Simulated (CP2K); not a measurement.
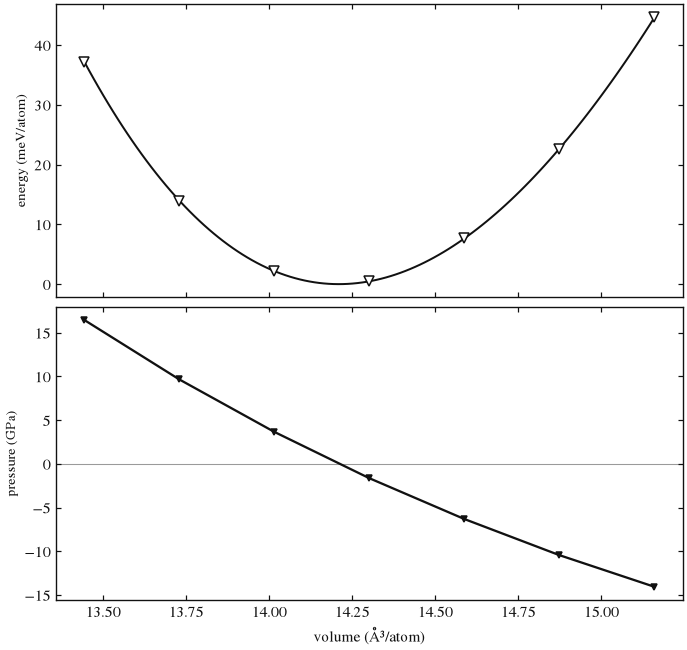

The figure shows the energy and pressure against volume for Rh, space group P6_3/mmc (No. 194).

Cell as given: a = 2.731 Å, b = 2.731 Å, c = 4.428 Å, α = 90.00°, β = 90.00°, γ = 120.00°; 2 atoms.

Computed with CP2K 2026.2: DFT in Gaussian orbitals with a plane-wave density, no spin polarisation; energies at scaled volumes of the given cell, shape and fractions fixed, counted from the fit's minimum, third-order Birch-Murnaghan fit. Level: PBE.

| setting | value |
| --- | --- |
| k mesh | 11×11×6 |
| occupations | Fermi–Dirac |
| smearing width | 0.05 eV |
| potentials | GTH PBE with UZH TZVP basis |
| density cutoff | 6123 eV |
| program settings | ngrids 4, basis sets Rh TZVP-MOLOPT-PBE-GTH-q17, cutoff ry 450 Ry, rel cutoff ry 60 Ry |

How stiff is the solid, and where is its volume at rest?

A third-order Birch–Murnaghan fit gives V0 = 14.21 Å³/atom, B0 = 257 GPa and B′ = 5.2.

Read off the course of the pressure.

It falls from 16.46 GPa at volume 13.44 Å³/atom to −14.06 GPa at 15.16 Å³/atom, and changes sign near 14.21 Å³/atom.

Note: shape and atomic fractions are frozen while scaling, which makes layered, chain and framework solids too stiff.

The computed values:

```
volume (Å³/atom)  energy (meV/atom)  pressure (GPa)
           13.44              37.15           16.46
           13.73              13.96            9.66
           14.02               2.18            3.66
           14.30               0.47           -1.64
           14.59               7.66           -6.31
           14.87              22.69          -10.44
           15.16              44.63          -14.06
```

Cost: the PBE equation of state behind this (2 atoms in its input) took 13 min of wall time on one thread of Arm Neoverse V2. The host was shared, so the time is rough.
